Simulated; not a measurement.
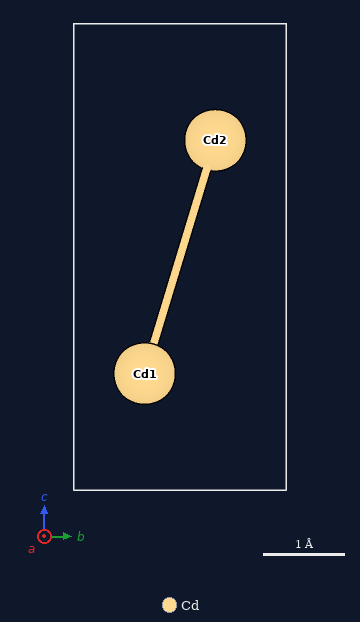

*The structure as given in the input (ball-and-stick view of the cell of the calculation, along the a axis; atoms are numbered from 1 in the order of the input).*

Near neighbours in the crystal (not all of them lie inside the picture): Cd has 12 Cd at 3.03 to 3.37 Å.

# Geometry relaxation of Cd

- system: Cd (2 atoms in the cell)
- method: DFT, PBE, plane waves, PAW, no spin polarisation

The structure was made by swapping elements on the sites of another compound; it need not be a known phase. Figures and captions count atoms from 1; the log counts them from 0 in places.

What the program printed:
```
Engine: dft, x86_64-unknown-linux-gnu
Pseudopotentials: kind: paw
Pseudopotential: Cd, paw, valence charge 20, recommended cutoff 420 eV (normal), Cd.paw
Functional definition: PBE
  parameter kappa = 0.804
  parameter beta = 0.06672455060314922
  exchange = pbe_x(kappa = kappa, mu = beta*pi^2/3)
  correlation = pbe_c(beta = beta)
Crystal: 2 atoms, lattice volume = 45.830 Å³
Basis set: ecut = 420 eV, 883 PW (Γ), exchange–correlation on 48×48×80 points (8 copies of the dense FFT grid, shifted against one another)
Bands: 24, of which v1, the nominal top of the filled ones, is band 20 counted from 1 (19 counted from 0)
Symmetry: 24 space group operations
Space group: P63/mmc (ITA 194), of the structure as read, at distance tolerance 3.6e-5 Å
k-points: 185 of 2592
Non-local potential: Cd, projectors of the file, l = 0: 3, l = 1: 2, l = 2: 2, l = 3: 1
PAW form: soft (Blöchl's): semilocal exchange-correlation on the pseudo side does not see the compensation charge
PAW one-centre angular grid: Cd, 590 points (default); XC on 64 Gauss nodes
Initial density: superposition of atomic densities (neutral atoms: chi_scale 0, normalization atom), corrected by the library's trained network
Initial wavefunctions: pseudopotential atomic-orbital guess
Functional: x = pbe(κ = 0.804, μ = 0.2195149727645171), c = pbe(β = 0.06672455060314922)
SCF iter   1: F=—  HF=-16508.908281 eV  |F-HF|=—  |Δ(HF+E_count)|=         —  Δρ=7.69e-4  dr2=2.74e-4  ethr=1.77e-3  ⟨swp⟩=5.6  Hψ=16920  notcnv=0
preconditioner: auto → Kerker (q_TF=auto, 2.667 Å⁻¹)  [metal: Δε(μ)=0.014 eV  Ē_g=12.940 eV  σ=0.100 eV  W_gap=0.08  n_scr=22 (ndim 8)  ℏωp=26.9 eV  f_vac=0.000  D(μ)=0.67/eV (n_scr^D=2)]
SCF iter   2: F=—  HF=-16508.908830 eV  |F-HF|=—  |Δ(HF+E_count)|=   5.49e-4  Δρ=5.15e-4  dr2=1.36e-4  ethr=6.86e-7  ⟨swp⟩=2.5  Hψ=9153  notcnv=0
SCF iter   3: F=—  HF=-16508.908858 eV  |F-HF|=—  |Δ(HF+E_count)|=   2.82e-5  Δρ=9.13e-5  dr2=5.39e-6  ethr=3.39e-7  ⟨swp⟩=2.1  Hψ=5105  notcnv=0
SCF iter   4: F=—  HF=-16508.908859 eV  |F-HF|=—  |Δ(HF+E_count)|=   1.36e-6  Δρ=6.26e-5  dr2=9.61e-7  ethr=1.35e-8  ⟨swp⟩=2.0  Hψ=6665  notcnv=0
iter 5 did not close the SCF: its close was put off for the readings that it lacked (scf_convergence_deferred on its scf_iter line)
SCF iter   5: F=-16508.908859 eV  HF=-16508.908859 eV  |F-HF|=5.82e-8  |Δ(HF+E_count)|=   1.13e-7  Δρ=1.91e-5  dr2=9.08e-8  ethr=2.40e-9  ⟨swp⟩=2.3  Hψ=7487  notcnv=0
SCF iter   6: F=-16508.908859 eV  HF=-16508.908859 eV  |F-HF|=3.93e-10  |Δ(HF+E_count)|=   9.37e-8  Δρ=3.80e-6  dr2=5.71e-9  ethr=2.27e-10  ⟨swp⟩=2.1  Hψ=14625  notcnv=0
SCF 1 converged in 6 iterations: F = -16508.908859 eV  dr2 = 5.71e-9
  greatest PAW one-centre occupation: 1.000 electrons in one spin orbital (limit 2), on the Cd atom at site 1 (counted from 0), in its partial waves of l = 0
relax step   1: F+E_penalty+E_count = -16508.90885937 eV  Δ(F+E_penalty+E_count) = +0.000e0 eV  max|allowed force component| = 7.401e-17 eV/Å  Δτ_max = 0.0000 Å  P = -0.102 GPa  Ω = 45.830 Å³  (6 SCF iters, dr2 threshold 1.00e-7 eV, accepted)
Crystal: 2 atoms, lattice volume = 45.740 Å³
Basis set: ecut = 420 eV, 859 PW (Γ), exchange–correlation on 48×48×80 points (8 copies of the dense FFT grid, shifted against one another)
Initial density: handed on by an earlier stage of this run
Initial wavefunctions: those handed on with the density
iter 1 solved again at ethr=2.50e-8 eV; its pass at ethr=3.10e-3 eV (dr2=9.99e-6 eV) is discarded
SCF iter   1: F=—  HF=-16508.909019 eV  |F-HF|=—  |Δ(HF+E_count)|=         —  Δρ=1.54e-4  dr2=1.15e-5  ethr=2.50e-8  ⟨swp⟩=2.2  Hψ=21157  notcnv=0
preconditioner: auto → Kerker (q_TF=auto, 2.668 Å⁻¹)  [metal: Δε(μ)=0.016 eV  Ē_g=12.950 eV  σ=0.100 eV  W_gap=0.09  n_scr=22 (ndim 8)  ℏωp=26.9 eV  f_vac=0.000  D(μ)=0.66/eV (n_scr^D=2)]
SCF iter   2: F=—  HF=-16508.909018 eV  |F-HF|=—  |Δ(HF+E_count)|=   5.93e-7  Δρ=7.42e-5  dr2=2.96e-6  ethr=2.50e-8  ⟨swp⟩=2.4  Hψ=6592  notcnv=0
SCF iter   3: F=—  HF=-16508.909017 eV  |F-HF|=—  |Δ(HF+E_count)|=   5.45e-7  Δρ=2.80e-5  dr2=4.36e-7  ethr=7.39e-9  ⟨swp⟩=2.1  Hψ=6124  notcnv=0
SCF iter   4: F=-16508.909017 eV  HF=-16508.909017 eV  |F-HF|=1.28e-8  |Δ(HF+E_count)|=   1.96e-8  Δρ=7.94e-6  dr2=2.98e-8  ethr=2.01e-10  ⟨swp⟩=2.9  Hψ=15748  notcnv=0
SCF 2 converged in 4 iterations: F = -16508.909017 eV  dr2 = 2.98e-8
relax step   2: F+E_penalty+E_count = -16508.90901736 eV  Δ(F+E_penalty+E_count) = -1.580e-4 eV  max|allowed force component| = 7.055e-17 eV/Å  Δτ_max = 0.0000 Å  P = -0.003 GPa  Ω = 45.740 Å³  energy of the carried Pulay correction = +3.499e-5 eV  (4 SCF iters, dr2 threshold 8.05e-8 eV, accepted)
Crystal: 2 atoms, lattice volume = 45.684 Å³
iter 1 solved again at ethr=1.77e-7 eV; its pass at ethr=3.10e-3 eV (dr2=7.08e-5 eV) is discarded
SCF iter   1: F=—  HF=-16508.909299 eV  |F-HF|=—  |Δ(HF+E_count)|=         —  Δρ=3.70e-4  dr2=7.12e-5  ethr=1.77e-7  ⟨swp⟩=2.1  Hψ=24492  notcnv=0
preconditioner: auto → Kerker (q_TF=auto, 2.669 Å⁻¹)  [metal: Δε(μ)=0.027 eV  Ē_g=12.971 eV  σ=0.100 eV  W_gap=0.15  n_scr=22 (ndim 8)  ℏωp=26.9 eV  f_vac=0.000  D(μ)=0.57/eV (n_scr^D=2)]
SCF iter   2: F=—  HF=-16508.909290 eV  |F-HF|=—  |Δ(HF+E_count)|=   8.16e-6  Δρ=2.23e-4  dr2=2.87e-5  ethr=1.77e-7  ⟨swp⟩=1.0  Hψ=4440  notcnv=0
SCF iter   3: F=—  HF=-16508.909290 eV  |F-HF|=—  |Δ(HF+E_count)|=   6.63e-7  Δρ=6.90e-5  dr2=3.32e-6  ethr=7.17e-8  ⟨swp⟩=1.1  Hψ=4672  notcnv=0
SCF iter   4: F=—  HF=-16508.909289 eV  |F-HF|=—  |Δ(HF+E_count)|=   3.06e-7  Δρ=1.82e-5  dr2=2.16e-7  ethr=8.31e-9  ⟨swp⟩=2.2  Hψ=6678  notcnv=0
SCF iter   5: F=-16508.909289 eV  HF=-16508.909289 eV  |F-HF|=1.67e-9  |Δ(HF+E_count)|=   6.07e-8  Δρ=6.18e-6  dr2=9.34e-9  ethr=1.13e-10  ⟨swp⟩=4.1  Hψ=15106  notcnv=0
SCF 3 converged in 5 iterations: F = -16508.909289 eV  dr2 = 9.34e-9
relax step   3: F+E_penalty+E_count = -16508.90928940 eV  Δ(F+E_penalty+E_count) = -2.720e-4 eV  max|allowed force component| = 7.864e-17 eV/Å  Δτ_max = 0.0000 Å  P = +0.136 GPa  Ω = 45.684 Å³  energy of the carried Pulay correction = +5.680e-5 eV  (5 SCF iters, dr2 threshold 4.52e-8 eV, accepted)
Crystal: 2 atoms, lattice volume = 45.787 Å³
iter 1 solved again at ethr=1.61e-8 eV; its pass at ethr=3.10e-3 eV (dr2=6.43e-6 eV) is discarded
SCF iter   1: F=—  HF=-16508.909319 eV  |F-HF|=—  |Δ(HF+E_count)|=         —  Δρ=7.55e-5  dr2=3.63e-6  ethr=1.61e-8  ⟨swp⟩=3.2  Hψ=23062  notcnv=0
preconditioner: auto → Kerker (q_TF=auto, 2.668 Å⁻¹)  [metal: Δε(μ)=0.004 eV  Ē_g=12.971 eV  σ=0.100 eV  W_gap=0.02  n_scr=22 (ndim 8)  ℏωp=26.9 eV  f_vac=0.000  D(μ)=0.56/eV (n_scr^D=2)]
SCF iter   2: F=—  HF=-16508.909315 eV  |F-HF|=—  |Δ(HF+E_count)|=   4.22e-6  Δρ=4.30e-5  dr2=1.37e-6  ethr=9.08e-9  ⟨swp⟩=2.0  Hψ=6304  notcnv=0
SCF iter   3: F=—  HF=-16508.909315 eV  |F-HF|=—  |Δ(HF+E_count)|=   1.96e-7  Δρ=1.64e-5  dr2=2.07e-7  ethr=3.43e-9  ⟨swp⟩=1.1  Hψ=4685  notcnv=0
SCF iter   4: F=-16508.909315 eV  HF=-16508.909315 eV  |F-HF|=2.23e-9  |Δ(HF+E_count)|=   2.07e-8  Δρ=3.72e-6  dr2=6.44e-9  ethr=1.40e-10  ⟨swp⟩=4.1  Hψ=14938  notcnv=0
SCF 4 converged in 4 iterations: F = -16508.909315 eV  dr2 = 6.44e-9
relax step   4: F+E_penalty+E_count = -16508.90931497 eV  Δ(F+E_penalty+E_count) = -2.556e-5 eV  max|allowed force component| = 9.714e-17 eV/Å  Δτ_max = 0.0000 Å  P = +0.059 GPa  Ω = 45.787 Å³  energy of the carried Pulay correction = +1.692e-5 eV  (4 SCF iters, dr2 threshold 5.60e-8 eV, accepted)
Initial wavefunctions: pseudopotential atomic-orbital guess (no wavefunctions were taken with the density)
iter 1 solved again at ethr=2.14e-9 eV; its pass at ethr=3.10e-3 eV (dr2=8.58e-7 eV) is discarded
SCF iter   1: F=—  HF=-16508.909296 eV  |F-HF|=—  |Δ(HF+E_count)|=         —  Δρ=2.44e-5  dr2=4.80e-8  ethr=2.14e-9  ⟨swp⟩=3.7  Hψ=29192  notcnv=0
preconditioner: auto → Kerker (q_TF=auto, 2.668 Å⁻¹)  [metal: Δε(μ)=0.004 eV  Ē_g=12.970 eV  σ=0.100 eV  W_gap=0.02  n_scr=22 (ndim 8)  ℏωp=26.9 eV  f_vac=0.000  D(μ)=0.56/eV (n_scr^D=2)]
SCF iter   2: F=—  HF=-16508.909293 eV  |F-HF|=—  |Δ(HF+E_count)|=   3.60e-6  Δρ=1.29e-5  dr2=1.40e-8  ethr=1.20e-10  ⟨swp⟩=1.2  Hψ=4997  notcnv=0
SCF iter   3: F=—  HF=-16508.909293 eV  |F-HF|=—  |Δ(HF+E_count)|=   2.14e-8  Δρ=6.72e-7  dr2=2.67e-10  ethr=3.51e-11  ⟨swp⟩=2.1  Hψ=6757  notcnv=0
SCF iter   4: F=-16508.909293 eV  HF=-16508.909293 eV  |F-HF|=1.82e-11  |Δ(HF+E_count)|=  1.82e-11  Δρ=3.16e-7  dr2=4.17e-11  ethr=1.00e-12  ⟨swp⟩=4.3  Hψ=14562  notcnv=0
SCF 5 converged in 4 iterations: F = -16508.909293 eV  dr2 = 4.17e-11
relax step   5: F+E_penalty+E_count = -16508.90929289 eV  Δ(F+E_penalty+E_count) = +2.207e-5 eV  max|allowed force component| = 8.558e-17 eV/Å  Δτ_max = 0.0000 Å  P = +0.059 GPa  Ω = 45.787 Å³  stress off target by 6.27e-2 GPa  SCF on the basis re-selected at this cell (its energy is not comparable with the rows above)  (4 SCF iters)
```

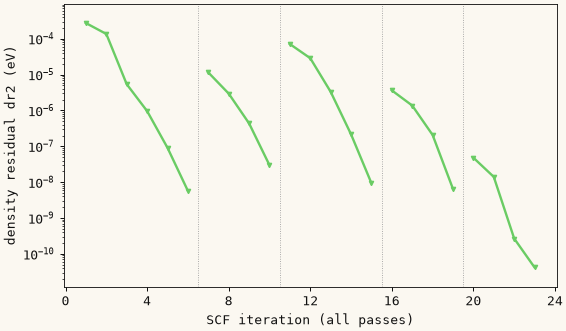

*Convergence of the self-consistent field: density residual dr2 against the SCF iteration. The dotted lines part the SCF passes of the relaxation: geometry steps, rejected trials and re-solves on a re-selected basis.*

The 5 passes take 4 to 6 iterations each, 23 in all.

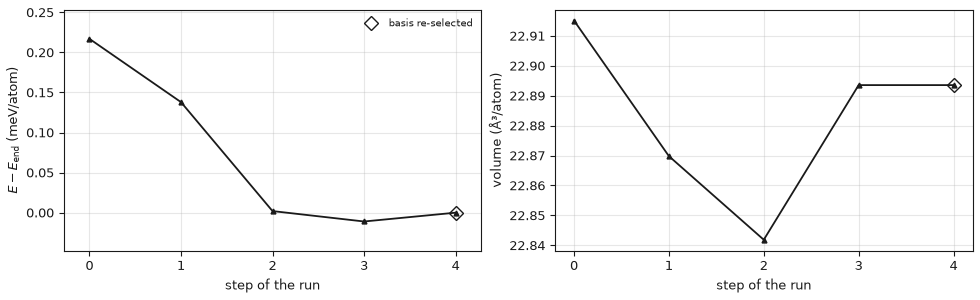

*Progress of the relaxation, step by step (the first geometry is step 0 here and step 1 in the log).*

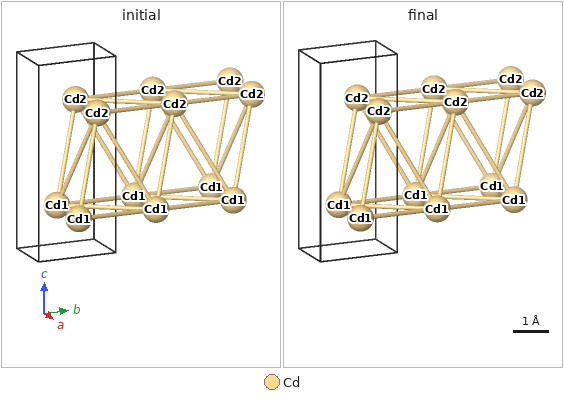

*Before (left) and after (right) the relaxation, at one scale (ball-and-stick view of the cell of the calculation, repeated 2 × 3 × 1, seen slightly off an axis).*

After 3 geometry steps the energy has fallen by 0.2 meV per atom. All forces vanish by symmetry, so only the cell relaxes. The pressure goes from −0.10 to 0.06 GPa. No atom moves by more than 0.005 Å relative to the cell. The volume changes by −0.1 %, with a = b 3.029 → 3.013 Å (−0.5 %), c 5.767 → 5.825 Å (+1.0 %). Distances before and after: Cd1–Cd2 3.373 → 3.392 Å, Cd1–Cd1 3.029 → 3.013 Å. The space group stays P6_3/mmc (No. 194). A last SCF at the same geometry on a re-selected plane-wave basis shifts the energy by +0.0 meV per atom. (Atoms are counted from 1 in the order of the input.)

```
basis re-selected at this cell: Δ(F+E_penalty+E_count) = +2.207e-5 eV, ΔP = +0.000 GPa vs the last step (what re-selecting the basis moved, of the pressure what is left beyond the Pulay correction that the steps carried, after the strain that the cell walked since its last selection, with what the two solves' SCF thresholds leave and, on support functions, any second-order correction that the steps lacked; it is no measure of the basis error at this ecutwfc). This SCF's stress stands 6.27e-2 GPa from its target on what of the cell is left free (relax.cell.stress_tol is 1.00e-1 GPa) and its largest allowed force component is 8.56e-17 eV/Å (relax.f_tol is 1.00e-2 eV/Å): within both
SCF converged after 4 iterations
Free energy (F): -16508.909293 eV
Harris-Foulkes:  -16508.909293 eV  (|F-HF|=1.82e-11)
Internal energy: -16508.906510 eV  (E = F + TS)
E sigma→0 (E₀):  -16508.907901 eV
Entropy (-TS):   -0.002783 eV (-1.392 meV/atom)
Fermi energy:    13.672175 eV
--- Per-component energies (eV) ---
  E_band       = -828.019170
  E_kinetic    = 1009.082474
  E_local      = -6085.900729  (includes V_loc(G=0)·N_el)
  E_nonlocal   = 64.107658
  E_hartree    = 2852.655949
  E_xc         = -354.033801
  E_vxc        = -444.038077  (∫ρ·V_xc dr)
  E_paw        = -8164.088748  (= ΣΔE_a)
  E_vpaw       = -1076.582627  (= ΣTr[D̂ρ^β])
  E_aug_tail   = 0.000028  (compensation charges beyond the density's cutoff)
  E_ewald      = -5830.729340
  E_smearing   = -0.002783  (= −TS)
  E_closure    = 0.000000  (closes the sum)
  Σ components = -16508.909293   (vs F -16508.909293, Δ=0.00e0)
--- Forces (eV/Å), atoms counted from 1 ---
  atom   1  Cd    -0.00000000     0.00000000    -0.00000000
  atom   2  Cd     0.00000000    -0.00000000     0.00000000
  max |Σ_I F_I| component: 1.85e-17 eV/Å
--- Stress (GPa, compression-positive) ---
        0.062705      -0.000000      -0.000000
       -0.000000       0.062705       0.000000
       -0.000000       0.000000       0.051011
  P = ⅓ Tr σ = 0.0588 GPa (0.588 kbar)
--- Band table (eV; the first three rows and the last of 185) ---
  k-point 0: bands = ["-89.3944", "-89.3938", "-50.4522", "-50.4395", "-50.4200", "-50.4200", "-50.4187", "-50.4187", "3.9390", "4.1393", "4.4937", "4.4937", "4.5327", "4.5327", "4.9984", "4.9984", "5.1717", "5.1927", "5.1927", "10.3167", "10.7764", "23.0456", "27.3248", "27.3849"]
  k-point 1: bands = ["-89.3944", "-89.3938", "-50.4517", "-50.4400", "-50.4199", "-50.4199", "-50.4187", "-50.4187", "3.9466", "4.1319", "4.4935", "4.4935", "4.5298", "4.5298", "5.0075", "5.0075", "5.1867", "5.1867", "5.2577", "9.2955", "11.9402", "22.1630", "27.3820", "28.1726"]
  k-point 2: bands = ["-89.3943", "-89.3939", "-50.4503", "-50.4414", "-50.4198", "-50.4198", "-50.4189", "-50.4189", "3.9684", "4.1105", "4.4938", "4.4938", "4.5222", "4.5222", "5.0326", "5.0326", "5.1692", "5.1692", "5.5153", "8.2245", "13.4375", "20.4591", "27.4080", "28.1160"]
  k-point 184: bands = ["-89.3903", "-89.3903", "-50.4519", "-50.4519", "-50.4511", "-50.4511", "-50.4399", "-50.4399", "4.3795", "4.3795", "4.5210", "4.5210", "4.6914", "4.6914", "4.7724", "4.7724", "5.1590", "5.1590", "14.7757", "14.7757", "15.0619", "15.0619", "15.4847", "15.4847"]
--- Relaxed structure (4 steps of the walk, 4 accepted, 1 SCFs on fresh bases) ---
  F+E_penalty+E_count = -16508.90929289 eV   max|allowed force component| = 8.558e-17 eV/Å   (the final SCF, on the basis selected at the relaxed cell)
  cell:  # Å, volume = 45.7871 Å³
    - [3.012648960452503, -2.871043213666344e-11, 2.566344128665328e-19]
    - [-1.5063244802013875, 2.609030532451004, -1.2831720643114762e-19]
    - [4.886320278410416e-19, 1.6554155422669805e-33, 5.8252604285942695]
  atoms:
    - { symbol: Cd, position: [0.6666666666666666, 0.33333333333333326, 0.25] }
    - { symbol: Cd, position: [0.33333333333333326, 0.6666666666666666, 0.75] }
```

Trajectory as extended XYZ (Å, eV, eV/Å), 5 frames, from step=1 to step=5:
```
2
Lattice="3.0291 0.0000 0.0000 -1.5146 2.6233 0.0000 0.0000 0.0000 5.7675" Properties=species:S:1:pos:R:3:forces:R:3 step=1 energy=-16508.90886 pressure_GPa=-0.10
Cd    1.5146    0.8744    1.4419    0.0000   0.0000   0.0000
Cd    0.0000    1.7489    4.3256    0.0000   0.0000   0.0000
2
Lattice="3.0249 0.0000 0.0000 -1.5125 2.6196 0.0000 0.0000 0.0000 5.7722" Properties=species:S:1:pos:R:3:forces:R:3 step=2 energy=-16508.90902 pressure_GPa=-0.00
Cd    1.5125    0.8732    1.4430    0.0000   0.0000   0.0000
Cd    0.0000    1.7464    4.3291    0.0000   0.0000   0.0000
2
Lattice="3.0127 0.0000 0.0000 -1.5064 2.6091 0.0000 0.0000 0.0000 5.8118" Properties=species:S:1:pos:R:3:forces:R:3 step=3 energy=-16508.90929 pressure_GPa=0.14
Cd    1.5064    0.8697    1.4529    0.0000   0.0000   0.0000
Cd    0.0000    1.7394    4.3588    0.0000   0.0000   0.0000
2
Lattice="3.0126 0.0000 0.0000 -1.5063 2.6090 0.0000 0.0000 0.0000 5.8253" Properties=species:S:1:pos:R:3:forces:R:3 step=4 energy=-16508.90932 pressure_GPa=0.06
Cd    1.5063    0.8697    1.4563    0.0000   0.0000   0.0000
Cd    0.0000    1.7394    4.3689    0.0000   0.0000   0.0000
2
Lattice="3.0126 0.0000 0.0000 -1.5063 2.6090 0.0000 0.0000 0.0000 5.8253" Properties=species:S:1:pos:R:3:forces:R:3 step=5 energy=-16508.90929 pressure_GPa=0.06
Cd    1.5063    0.8697    1.4563    0.0000   0.0000   0.0000
Cd    0.0000    1.7394    4.3689    0.0000   0.0000   0.0000
```

This output came from the following input.

Input file:
```yaml
crystal:
  lattice:
    - [3.0291322369, 0.0, 0.0]
    - [-1.5145661184, 2.6233054686, 0.0]
    - [0.0, 0.0, 5.7674690272]
  atoms:
    - { symbol: Cd, position: [0.6666666667, 0.3333333333, 0.25] }
    - { symbol: Cd, position: [0.3333333333, 0.6666666667, 0.75] }
basis:
  ecutwfc: 420
kpoints:
  mp_grid: { grid: [18, 18, 8] }
hamiltonian:
  xc: pbe
scf:
  occupations: { method: gaussian, width: 0.1 }
  algorithm: density_mixing
output:
  forces: true
  eigenvalues: true
  stress: true
relax:
  adjacent_minimum: "off"
  f_tol: 0.01
  max_steps: 60
  cell: { stress_tol: 0.1 }
```

Launched with:
```bash
dft run input.yaml --threads 1 --pin off --max-ram 2560MiB --backend cpu --events-out ev --progress --plain --runs-dir out
```

Key numbers:

| quantity | value |
| --- | --- |
| outcome | converged |
| space group (tolerance 0.01 Å) | P6₃/mmc (194) |
| electrons treated | 40 |
| free energy | −16508.9093 eV |
| Fermi energy | 13.672 eV |
| gap on the k-point mesh | none (metallic) |
| pressure | 0.06 GPa |
| final volume | 45.79 Å³ |
| largest force (length of the vector) at the end | under 0.001 eV/Å |
| final cell | a = 3.013 Å, b = 3.013 Å, c = 5.825 Å, α = 90.00°, β = 90.00°, γ = 120.00° |
| hardware | 1 thread of AMD EPYC (Zen 5), 64 GiB of memory available, shared host |
| wall time | 11 s |
| peak memory | 0.51 GiB |

Remarks:

Settings chosen away from the usual ones: scf.algorithm set to density_mixing.
